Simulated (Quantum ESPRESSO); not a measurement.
# Neighbours in GdCo₅, shell by shell

GdCo₅ (space group P6/mmm, No. 191), with a = 4.864 Å and c = 3.884 Å. This is the relaxed structure, by PBEsol in Quantum ESPRESSO.

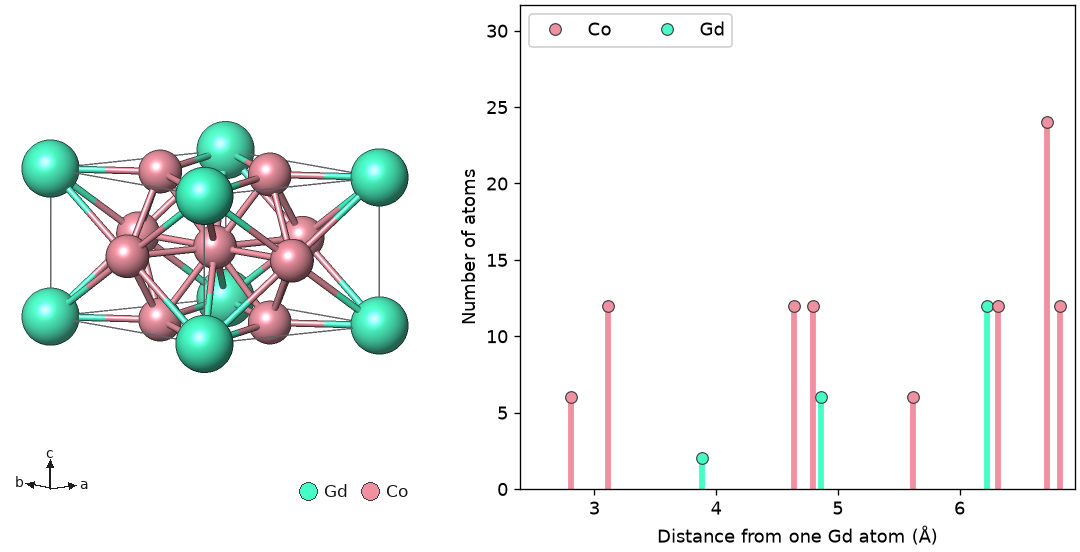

Counting outward from one Gd, the atoms come in shells: 6 Co at 2.81 Å, 12 Co at 3.11 Å, 2 Gd at 3.88 Å and 12 Co at 4.64 Å. A pair distribution function has its peaks at these distances, each broadened by the atoms' motion. The nearest other Gd atoms lie 3.88 Å away, 1.38 times as far as the first shell.

```
distance (Å)  element  atoms
       2.808       Co      6
       3.112       Co     12
       3.884       Gd      2
       4.638       Co     12
       4.793       Co     12
       4.864       Gd      6
       5.616       Co      6
       6.224       Gd     12
       6.313       Co     12
       6.721       Co     24
       6.828       Co     12
```

Measured cost: 18 min on 4 MPI ranks of Arm Neoverse V2, shared host (Quantum ESPRESSO's pw.x, cell relaxation, PBEsol, spin-polarised, GdCo5, 6 atoms, k-mesh 6×6×6, cutoff 1306.1 eV).

[This study's Quantum ESPRESSO runs used version 7.5.]
